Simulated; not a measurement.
**Molecular dynamics of GeSi2NH6Cl (part 1 of 2)**

- system: GeSi2NH6Cl, SMILES [SiH3][N]([SiH3])[Ge][Cl]
- method: UKS revPBE/def2-SVP

The geometry comes from this level: PBE0-D4/def2-TZVP. Figures and captions count atoms from 1; the log counts them from 0 in places.

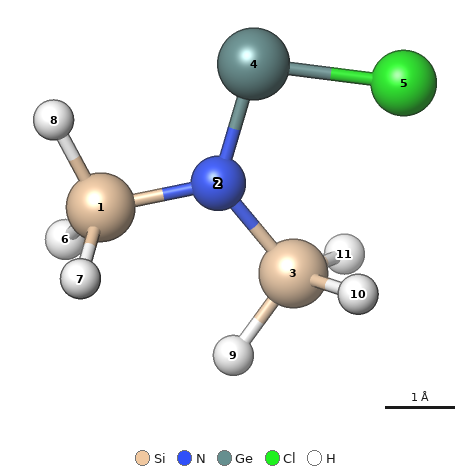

**Figure 1.** The input geometry (ball-and-stick view, seen at a tilt; atoms are numbered from 1 in the order of the input). Sticks mark near contacts.

Input file:
```yaml
crystal:
  periodic: [false, false, false]
  atoms:
    - {symbol: Si, position_ang: [0.881863, 1.470943, -0.169038]}
    - {symbol: N, position_ang: [0.009890, -0.012926, -0.455106]}
    - {symbol: Si, position_ang: [-0.556969, -0.915743, 0.938264]}
    - {symbol: Ge, position_ang: [-0.237698, -0.507336, -2.215658]}
    - {symbol: Cl, position_ang: [-1.345112, -2.385604, -1.840530]}
    - {symbol: H, position_ang: [0.043935, 2.457167, 0.559953]}
    - {symbol: H, position_ang: [2.120132, 1.225386, 0.613766]}
    - {symbol: H, position_ang: [1.243995, 2.022794, -1.504309]}
    - {symbol: H, position_ang: [-0.131150, -0.123690, 2.127535]}
    - {symbol: H, position_ang: [0.070251, -2.255982, 1.013963]}
    - {symbol: H, position_ang: [-2.033837, -1.032009, 0.951858]}
basis:
  gaussian: {orbitals: def2-SVP}
magnetization: {spin_polarized: true, initial_magnetization: 0}
hamiltonian: {xc: {name: revPBE}}
md: {timestep: 2 fs, n_steps: 30, ensemble: nvt_nose_hoover, temperature: 300, initial_velocities: maxwell_boltzmann, seed: 204}
```

Run on 4 threads of AMD EPYC, 15 GiB of memory available, shared host.

Launched with:
```bash
dft run in.yaml --threads 4 --pin off --events-out ev --progress --plain --max-ram 11315MiB
```

The program's output:
```
Functional definition: revPBE
  name "revPBE"
  cite "Zhang & Yang, Phys. Rev. Lett. 80, 890 (1998) doi:10.1103/PhysRevLett.80.890"
  cite "Perdew, Burke & Ernzerhof, Phys. Rev. Lett. 77, 3865 (1996) doi:10.1103/PhysRevLett.77.3865"
  parameter kappa = 1.245
  parameter beta = 0.06672455060314922
  exchange = pbe_x(kappa = kappa, mu = beta*pi^2/3)
  correlation = pbe_c(beta = beta)
1458 factors; their error is unknown
mean field evaluation 1: about -86349.6004 eV, gradient 4.6e1 eV
mean field evaluation 2: about -86283.8362 eV, gradient 1.1e2 eV
mean field evaluation 4: about -86358.0850 eV, gradient 9.4e0 eV
mean field evaluation 8: about -86358.6252 eV, gradient 1.9e-1 eV
mean field evaluation 16: about -86358.5074 eV, gradient 1.7e-4 eV
mean field -86358.50743000 eV, -3173.6166121537 hartree, gradient 2.4e-5 eV, S^2 0.000000; 0 other end points of the search recorded, 0 dependent functions left out
the calculation of the forces begins
reference -86358.50747959 eV, -3173.6166139763 hartree; 45, 45 occupied and 85, 85 virtual orbitals, 1458 factors
md step     0: t =     0.00 fs  T =   300.0 K  F+E_penalty+E_count = -86358.50743000 eV  E_kin = 0.349002 eV  conserved = -86358.15842800 eV  (31 SCF iters)
these checks for a lower state are left out or cut short: starts, cluster_reference, orbital_swaps, neighbouring_geometries, increment
1458 factors; their error is unknown
mean field -86358.44448096 eV, -3173.6142988193 hartree, gradient 1.4e-5 eV, S^2 0.000000; 0 other end points of the search recorded, 0 dependent functions left out
the calculation of the forces begins
reference -86358.44453045 eV, -3173.6143006379 hartree; 45, 45 occupied and 85, 85 virtual orbitals, 1458 factors
md step     1: t =     2.00 fs  T =   257.3 K  F+E_penalty+E_count = -86358.44448096 eV  E_kin = 0.299360 eV  conserved = -86358.14512506 eV  (33 SCF iters)
[... from here on the SCF iterations and repeated set-up lines of each step are left out, up to the last step ...]
md step     2: t =     4.00 fs  T =   248.4 K  F+E_penalty+E_count = -86358.43391756 eV  E_kin = 0.288932 eV  conserved = -86358.14502396 eV  (33 SCF iters)
md step     3: t =     6.00 fs  T =   281.6 K  F+E_penalty+E_count = -86358.48309166 eV  E_kin = 0.327650 eV  conserved = -86358.15555431 eV  (32 SCF iters)
md step     4: t =     8.00 fs  T =   256.5 K  F+E_penalty+E_count = -86358.44825889 eV  E_kin = 0.298386 eV  conserved = -86358.15008215 eV  (33 SCF iters)
md step     5: t =    10.00 fs  T =   209.8 K  F+E_penalty+E_count = -86358.38790822 eV  E_kin = 0.244013 eV  conserved = -86358.14422077 eV  (32 SCF iters)
md step     6: t =    12.00 fs  T =   213.7 K  F+E_penalty+E_count = -86358.39271721 eV  E_kin = 0.248641 eV  conserved = -86358.14456446 eV  (33 SCF iters)
md step     7: t =    14.00 fs  T =   254.1 K  F+E_penalty+E_count = -86358.44993471 eV  E_kin = 0.295659 eV  conserved = -86358.15500355 eV  (33 SCF iters)
md step     8: t =    16.00 fs  T =   232.5 K  F+E_penalty+E_count = -86358.42275419 eV  E_kin = 0.270481 eV  conserved = -86358.15329036 eV  (33 SCF iters)
md step     9: t =    18.00 fs  T =   183.8 K  F+E_penalty+E_count = -86358.35266092 eV  E_kin = 0.213808 eV  conserved = -86358.14016308 eV  (33 SCF iters)
md step    10: t =    20.00 fs  T =   208.3 K  F+E_penalty+E_count = -86358.39339577 eV  E_kin = 0.242298 eV  conserved = -86358.15275211 eV  (33 SCF iters)
md step    11: t =    22.00 fs  T =   210.8 K  F+E_penalty+E_count = -86358.39711322 eV  E_kin = 0.245218 eV  conserved = -86358.15397988 eV  (32 SCF iters)
md step    12: t =    24.00 fs  T =   153.7 K  F+E_penalty+E_count = -86358.32286674 eV  E_kin = 0.178836 eV  conserved = -86358.14654306 eV  (33 SCF iters)
md step    13: t =    26.00 fs  T =   116.2 K  F+E_penalty+E_count = -86358.27525426 eV  E_kin = 0.135211 eV  conserved = -86358.14293468 eV  (32 SCF iters)
md step    14: t =    28.00 fs  T =   138.4 K  F+E_penalty+E_count = -86358.30690164 eV  E_kin = 0.161050 eV  conserved = -86358.14917481 eV  (33 SCF iters)
md step    15: t =    30.00 fs  T =   147.2 K  F+E_penalty+E_count = -86358.32445649 eV  E_kin = 0.171269 eV  conserved = -86358.15707014 eV  (33 SCF iters)
md step    16: t =    32.00 fs  T =    91.9 K  F+E_penalty+E_count = -86358.24521110 eV  E_kin = 0.106895 eV  conserved = -86358.14272467 eV  (33 SCF iters)
md step    17: t =    34.00 fs  T =    92.1 K  F+E_penalty+E_count = -86358.24753710 eV  E_kin = 0.107176 eV  conserved = -86358.14523846 eV  (33 SCF iters)
md step    18: t =    36.00 fs  T =   136.0 K  F+E_penalty+E_count = -86358.30795860 eV  E_kin = 0.158255 eV  conserved = -86358.15524001 eV  (34 SCF iters)
md step    19: t =    38.00 fs  T =   120.2 K  F+E_penalty+E_count = -86358.28297814 eV  E_kin = 0.139813 eV  conserved = -86358.14951101 eV  (32 SCF iters)
md step    20: t =    40.00 fs  T =    85.0 K  F+E_penalty+E_count = -86358.23548608 eV  E_kin = 0.098909 eV  conserved = -86358.14363147 eV  (33 SCF iters)
md step    21: t =    42.00 fs  T =   101.8 K  F+E_penalty+E_count = -86358.25509806 eV  E_kin = 0.118421 eV  conserved = -86358.14444665 eV  (33 SCF iters)
md step    22: t =    44.00 fs  T =   152.8 K  F+E_penalty+E_count = -86358.32337550 eV  E_kin = 0.177747 eV  conserved = -86358.15445793 eV  (33 SCF iters)
md step    23: t =    46.00 fs  T =   146.0 K  F+E_penalty+E_count = -86358.31097001 eV  E_kin = 0.169797 eV  conserved = -86358.15132274 eV  (32 SCF iters)
md step    24: t =    48.00 fs  T =   128.0 K  F+E_penalty+E_count = -86358.27656338 eV  E_kin = 0.148879 eV  conserved = -86358.13911937 eV  (33 SCF iters)
md step    25: t =    50.00 fs  T =   194.7 K  F+E_penalty+E_count = -86358.36503601 eV  E_kin = 0.226538 eV  conserved = -86358.15154507 eV  (33 SCF iters)
md step    26: t =    52.00 fs  T =   247.3 K  F+E_penalty+E_count = -86358.42577365 eV  E_kin = 0.287666 eV  conserved = -86358.15345023 eV  (33 SCF iters)
md step    27: t =    54.00 fs  T =   240.7 K  F+E_penalty+E_count = -86358.40856518 eV  E_kin = 0.280061 eV  conserved = -86358.14644455 eV  (33 SCF iters)
md step    28: t =    56.00 fs  T =   247.2 K  F+E_penalty+E_count = -86358.40992361 eV  E_kin = 0.287546 eV  conserved = -86358.14297950 eV  (33 SCF iters)
md step    29: t =    58.00 fs  T =   304.1 K  F+E_penalty+E_count = -86358.47960101 eV  E_kin = 0.353739 eV  conserved = -86358.14953185 eV  (33 SCF iters)
these checks for a lower state are left out or cut short: starts, cluster_reference, orbital_swaps, neighbouring_geometries, increment
1458 factors; their error is unknown
mean field -86358.51910509 eV, -3173.6170412054 hartree, gradient 1.9e-5 eV, S^2 0.000000; 0 other end points of the search recorded, 0 dependent functions left out
the calculation of the forces begins
reference -86358.51915524 eV, -3173.6170430484 hartree; 45, 45 occupied and 85, 85 virtual orbitals, 1458 factors
1458 factors; their error is unknown
mean field evaluation 256: about -86358.0649 eV, gradient 9.6e0 eV
mean field -86358.51910509 eV, -3173.6170412054 hartree, gradient 1.8e-5 eV, S^2 0.000000; 1 other end points of the search recorded, 0 dependent functions left out
the calculation of the forces begins
reference -86358.51915524 eV, -3173.6170430484 hartree; 45, 45 occupied and 85, 85 virtual orbitals, 1458 factors
md step    30: t =    60.00 fs  T =   333.7 K  F+E_penalty+E_count = -86358.51910509 eV  E_kin = 0.388262 eV  conserved = -86358.15808832 eV  (33 SCF iters)
```

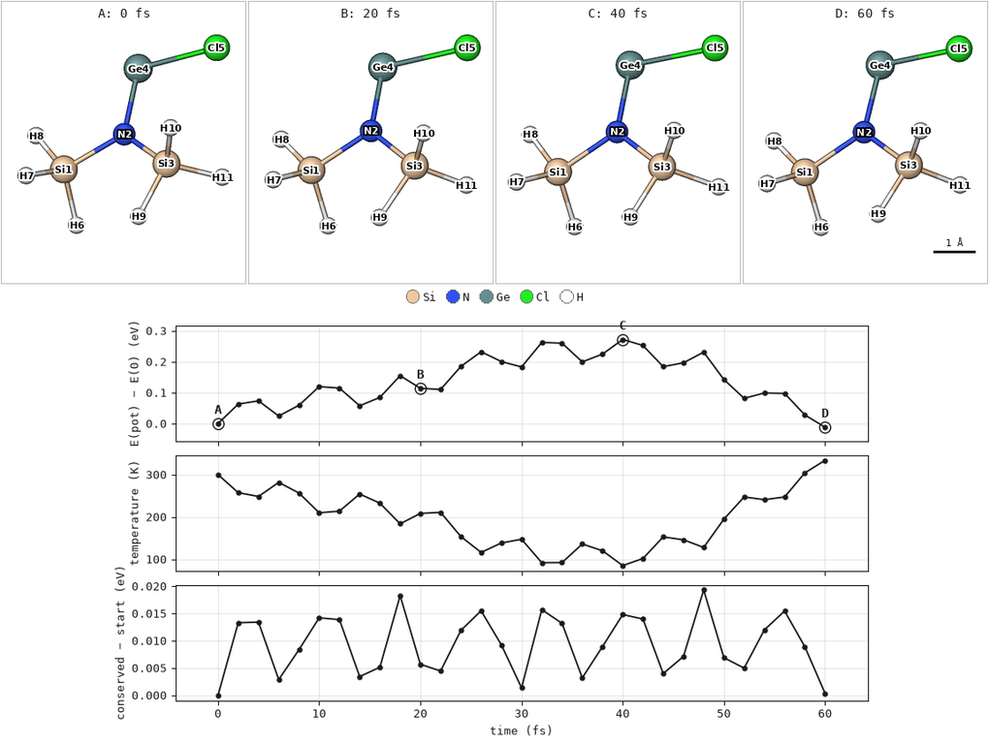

**Figure 2.** Frames of the molecular dynamics (ball-and-stick, seen at a tilt) above the curves, on which the letters mark them. The trajectory kept here has 31 frames over 60 fs. The temperature starts at 300 K, ranges from 85 to 334 K and averages 173 K over the second half. The potential energy ends 0.012 eV below its first value. The conserved quantity stays within 0.019 eV. After an unweighted best fit of the last frame on the first, the root-mean-square displacement is 0.13 Å.

```
Total energy: -86358.51915524 eV, -3173.6170430484 hartree
Atom 0 at     0.879705     1.516458    -0.093629 Å, force     0.016373    -0.138396    -0.291915 eV/Å
Atom 1 at     0.080316    -0.042885    -0.458010 Å, force    -0.166926    -0.135529    -0.041825 eV/Å
Atom 2 at    -0.564696    -0.932525     1.003081 Å, force     0.542981     0.041077    -0.709416 eV/Å
Atom 3 at    -0.240284    -0.517971    -2.293757 Å, force     0.279563     0.340328     0.761873 eV/Å
Atom 4 at    -1.356685    -2.381893    -1.807867 Å, force    -0.240081    -0.358196    -0.091698 eV/Å
Atom 5 at    -0.026293     2.448409     0.629306 Å, force    -0.284294     0.214138     0.113388 eV/Å
Atom 6 at     2.079504     1.352486     0.774057 Å, force     0.278410    -0.114171     0.090570 eV/Å
Atom 7 at     1.287390     2.152701    -1.397921 Å, force    -0.004335    -0.032091    -0.032442 eV/Å
Atom 8 at    -0.011283    -0.230965     2.185778 Å, force     0.168810     0.336002     0.336249 eV/Å
Atom 9 at    -0.095677    -2.347372     1.128277 Å, force     0.002908    -0.103681    -0.152048 eV/Å
Atom 10 at    -2.030198    -0.830051     1.055256 Å, force    -0.593409    -0.049481     0.017265 eV/Å
Dipole moment:     0.125219     0.230744    -0.060266 e Å
```

Trajectory as extended XYZ (Å, eV, eV/Å), 31 frames, from step=0 to step=30:
```
11
Properties=species:S:1:pos:R:3:forces:R:3 step=0 time_fs=0.0 energy=-86358.50743 temperature=300.0
Si    0.8819    1.4709   -0.1690    0.3545   0.6034   0.0827
N     0.0099   -0.0129   -0.4551   -0.0525  -0.0914  -0.1673
Si   -0.5570   -0.9157    0.9383   -0.2313  -0.3739   0.5295
Ge   -0.2377   -0.5073   -2.2157    0.1503   0.2176  -0.9295
Cl   -1.3451   -2.3856   -1.8405   -0.3127  -0.5330   0.0230
H     0.0439    2.4572    0.5600   -0.1871   0.2681   0.1744
H     2.1201    1.2254    0.6138    0.3176  -0.0308   0.1871
H     1.2440    2.0228   -1.5043    0.0988   0.1543  -0.2828
H    -0.1311   -0.1237    2.1275    0.0792   0.1497   0.2865
H     0.0703   -2.2560    1.0140    0.1500  -0.3327   0.0559
H    -2.0338   -1.0320    0.9519   -0.3667  -0.0311   0.0407
11
Properties=species:S:1:pos:R:3:forces:R:3 step=1 time_fs=2.0 energy=-86358.44448 temperature=257.3
Si    0.8800    1.4709   -0.1690    0.2086  -0.0102   0.8343
N     0.0078   -0.0299   -0.4593    0.2148   0.3097  -0.1729
Si   -0.5581   -0.9142    0.9412    1.1428  -0.4932   0.9877
Ge   -0.2340   -0.5001   -2.2203   -0.0118  -0.0695  -0.9042
Cl   -1.3504   -2.3944   -1.8341   -0.2019  -0.3345  -0.0484
H     0.0163    2.4368    0.5565   -0.1465   0.2840   0.1952
H     2.1241    1.2058    0.6239    0.1041   0.0524   0.0806
H     1.2433    2.0215   -1.4623    0.2663   0.4121  -0.9412
H    -0.1159   -0.0833    2.1421   -0.0540  -0.1982  -0.1529
H     0.0536   -2.2921    1.0292    0.0015   0.1488   0.0580
H    -1.9810   -1.0129    0.9588   -1.5239  -0.1013   0.0639
11
Properties=species:S:1:pos:R:3:forces:R:3 step=2 time_fs=4.0 energy=-86358.43392 temperature=248.4
Si    0.8785    1.4709   -0.1677    0.1629  -0.1564   1.0235
N     0.0063   -0.0459   -0.4640    0.4481   0.6639  -0.1162
Si   -0.5576   -0.9134    0.9456    1.1754  -0.6550   1.2531
Ge   -0.2302   -0.4929   -2.2255   -0.1680  -0.3426  -0.8977
Cl   -1.3559   -2.4036   -1.8278   -0.0928  -0.1459  -0.1174
H    -0.0169    2.4274    0.5605    0.0414   0.1356   0.0797
H     2.1321    1.1883    0.6371   -0.1505   0.1449  -0.0657
H     1.2527    2.0360   -1.4564    0.2298   0.3606  -0.8596
H    -0.1028   -0.0505    2.1507   -0.1424  -0.4309  -0.4208
H     0.0371   -2.3225    1.0466   -0.1002   0.5019   0.0457
H    -1.9865   -0.9977    0.9681   -1.4038  -0.0761   0.0755
11
Properties=species:S:1:pos:R:3:forces:R:3 step=3 time_fs=6.0 energy=-86358.48309 temperature=281.6
Si    0.8772    1.4707   -0.1651    0.1770   0.0691   0.5483
N     0.0060   -0.0602   -0.4690    0.6188   0.9288  -0.0056
Si   -0.5555   -0.9134    0.9516   -0.0611  -0.7301   1.2193
Ge   -0.2266   -0.4859   -2.2311   -0.3111  -0.5877  -0.8935
Cl   -1.3615   -2.4129   -1.8216    0.0124   0.0275  -0.1806
H    -0.0485    2.4231    0.5676    0.2546  -0.0398  -0.0695
H     2.1343    1.1763    0.6478   -0.2835   0.2055  -0.1491
H     1.2710    2.0642   -1.4833    0.0055   0.0271  -0.1452
H    -0.0951   -0.0341    2.1433   -0.1430  -0.4625  -0.4178
H     0.0166   -2.3336    1.0658   -0.0970   0.5624   0.0325
H    -2.0457   -0.9854    0.9804   -0.1725  -0.0003   0.0612
11
Properties=species:S:1:pos:R:3:forces:R:3 step=4 time_fs=8.0 energy=-86358.44826 temperature=256.5
Si    0.8761    1.4705   -0.1617    0.1230   0.2897  -0.0596
N     0.0074   -0.0719   -0.4740    0.7121   1.0812   0.1350
Si   -0.5535   -0.9145    0.9593   -1.2645  -0.6250   0.8562
Ge   -0.2231   -0.4792   -2.2372   -0.4329  -0.7936  -0.8623
Cl   -1.3671   -2.4222   -1.8156    0.1078   0.1819  -0.2342
H    -0.0704    2.4173    0.5720    0.3688  -0.1229  -0.1506
H     2.1257    1.1721    0.6528   -0.2295   0.2125  -0.1204
H     1.2895    2.0935   -1.5159   -0.2066  -0.2895   0.5153
H    -0.0929   -0.0355    2.1198   -0.0474  -0.2816  -0.1476
H    -0.0075   -2.3233    1.0862    0.0142   0.3055   0.0315
H    -2.1116   -0.9731    0.9950    0.8551   0.0417   0.0367
11
Properties=species:S:1:pos:R:3:forces:R:3 step=5 time_fs=10.0 energy=-86358.38791 temperature=209.8
Si    0.8752    1.4708   -0.1584   -0.0152   0.3117  -0.4997
N     0.0108   -0.0806   -0.4786    0.7273   1.1205   0.2754
Si   -0.5532   -0.9164    0.9682   -1.9443  -0.3853   0.2564
Ge   -0.2199   -0.4729   -2.2438   -0.5290  -0.9569  -0.7814
Cl   -1.3725   -2.4313   -1.8098    0.1897   0.3172  -0.2769
H    -0.0782    2.4068    0.5707    0.3284  -0.0713  -0.1221
H     2.1082    1.1761    0.6532   -0.0172   0.1682   0.0095
H     1.3000    2.1118   -1.5287   -0.3001  -0.4310   0.7899
H    -0.0925   -0.0477    2.0907    0.1179   0.0468   0.2887
H    -0.0311   -2.3012    1.1078    0.1909  -0.1631   0.0459
H    -2.1448   -0.9591    1.0110    1.2515   0.0432   0.0142
11
Properties=species:S:1:pos:R:3:forces:R:3 step=6 time_fs=12.0 energy=-86358.39272 temperature=213.7
Si    0.8742    1.4715   -0.1558   -0.1458   0.1073  -0.6388
N     0.0162   -0.0863   -0.4825    0.6718   1.0602   0.3940
Si   -0.5556   -0.9189    0.9775   -1.9277  -0.1383  -0.2679
Ge   -0.2169   -0.4672   -2.2508   -0.5993  -1.0817  -0.6453
Cl   -1.3778   -2.4400   -1.8044    0.2574   0.4368  -0.3091
H    -0.0734    2.3935    0.5647    0.1501   0.0906   0.0016
H     2.0901    1.1866    0.6540    0.2298   0.1014   0.1647
H     1.2991    2.1135   -1.5112   -0.2588  -0.3726   0.6393
H    -0.0876   -0.0580    2.0727    0.2507   0.3066   0.6093
H    -0.0474   -2.2854    1.1312    0.3230  -0.5324   0.0553
H    -2.1300   -0.9436    1.0275    1.0489   0.0221  -0.0029
11
Properties=species:S:1:pos:R:3:forces:R:3 step=7 time_fs=14.0 energy=-86358.44993 temperature=254.1
Si    0.8731    1.4723   -0.1540   -0.1868  -0.2757  -0.2984
N     0.0234   -0.0890   -0.4853    0.5557   0.9201   0.4841
Si   -0.5607   -0.9215    0.9864   -0.9410  -0.0075  -0.3819
Ge   -0.2142   -0.4620   -2.2581   -0.6476  -1.1755  -0.4654
Cl   -1.3828   -2.4483   -1.7992    0.3135   0.5456  -0.3318
H    -0.0629    2.3837    0.5587   -0.0698   0.2693   0.1484
H     2.0808    1.2009    0.6610    0.3314   0.0566   0.2258
H     1.2883    2.1010   -1.4693   -0.0853  -0.1185   0.0795
H    -0.0731   -0.0567    2.0779    0.2209   0.2557   0.5216
H    -0.0513   -2.2900    1.1567    0.2917  -0.4659   0.0231
H    -2.0750   -0.9272    1.0440    0.2174  -0.0043  -0.0051
11
Properties=species:S:1:pos:R:3:forces:R:3 step=8 time_fs=16.0 energy=-86358.42275 temperature=232.5
Si    0.8717    1.4727   -0.1527   -0.1534  -0.6385   0.4956
N     0.0322   -0.0892   -0.4867    0.3921   0.7209   0.5480
Si   -0.5670   -0.9242    0.9948    0.8028  -0.0103  -0.1657
Ge   -0.2119   -0.4574   -2.2657   -0.6789  -1.2451  -0.2610
Cl   -1.3874   -2.4560   -1.7945    0.3628   0.6473  -0.3464
H    -0.0550    2.3843    0.5585   -0.1811   0.3277   0.2062
H     2.0842    1.2174    0.6768    0.2061   0.0536   0.1309
H     1.2742    2.0839   -1.4243    0.1581   0.2384  -0.6875
H    -0.0501   -0.0455    2.1032    0.0405  -0.0429   0.1161
H    -0.0440   -2.3124    1.1831    0.1139  -0.0367  -0.0547
H    -2.0117   -0.9109    1.0603   -1.0630  -0.0143   0.0185
11
Properties=species:S:1:pos:R:3:forces:R:3 step=9 time_fs=18.0 energy=-86358.35266 temperature=183.8
Si    0.8701    1.4723   -0.1506   -0.0431  -0.6139   1.1161
N     0.0421   -0.0873   -0.4867    0.1992   0.4827   0.5832
Si   -0.5723   -0.9269    1.0029    1.9086  -0.0397   0.0670
Ge   -0.2100   -0.4535   -2.2734   -0.6978  -1.2944  -0.0490
Cl   -1.3917   -2.4630   -1.7901    0.4106   0.7420  -0.3562
H    -0.0540    2.3973    0.5661   -0.1110   0.2030   0.1163
H     2.0955    1.2360    0.6975   -0.0351   0.0683  -0.0537
H     1.2661    2.0760   -1.4056    0.2739   0.4034  -1.0411
H    -0.0256   -0.0360    2.1329   -0.1550  -0.3210  -0.2733
H    -0.0324   -2.3362    1.2075   -0.0829   0.3794  -0.1404
H    -1.9891   -0.8952    1.0772   -1.6673  -0.0098   0.0311
```

Run time: the run behind this (11 atoms in its input) took 31 s on 4 threads of AMD EPYC 9R45. The machine was shared, and the program was a development build.
